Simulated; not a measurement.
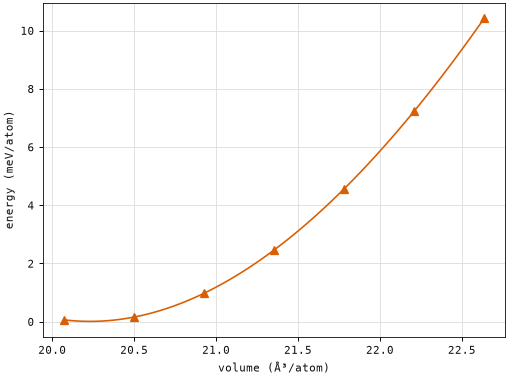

The picture above shows the energy against volume for Li, space group Fm-3m (No. 225).

Structure:
```yaml
crystal:
  lattice:
    - [0.00000, 2.20200, 2.20200]
    - [2.20200, 0.00000, 2.20200]
    - [2.20200, 2.20200, 0.00000]
  atoms:
    - { symbol: Li, position: [0.00000, 0.00000, 0.00000] }
```

Method: all-electron LAPW DFT, no spin polarisation; energies at scaled volumes of the given cell, shape and fractions fixed, counted from the fit's minimum, third-order Birch-Murnaghan fit. Level: PBE.

- k mesh: 10×10×10
- occupations: Fermi–Dirac
- smearing width: 0.05 eV
- potentials: all electron LAPW, scalar relativistic
- program settings: basis error eV/atom 0.0005

Question: Give the fitted equation-of-state parameters.

Answer: A third-order Birch–Murnaghan fit gives V0 = 20.23 Å³/atom, B0 = 13.5 GPa.

The PBE equation of state behind this needed 5.2 s of wall time on one thread of Arm Neoverse V1. The host was shared with other jobs. The program was a development build.
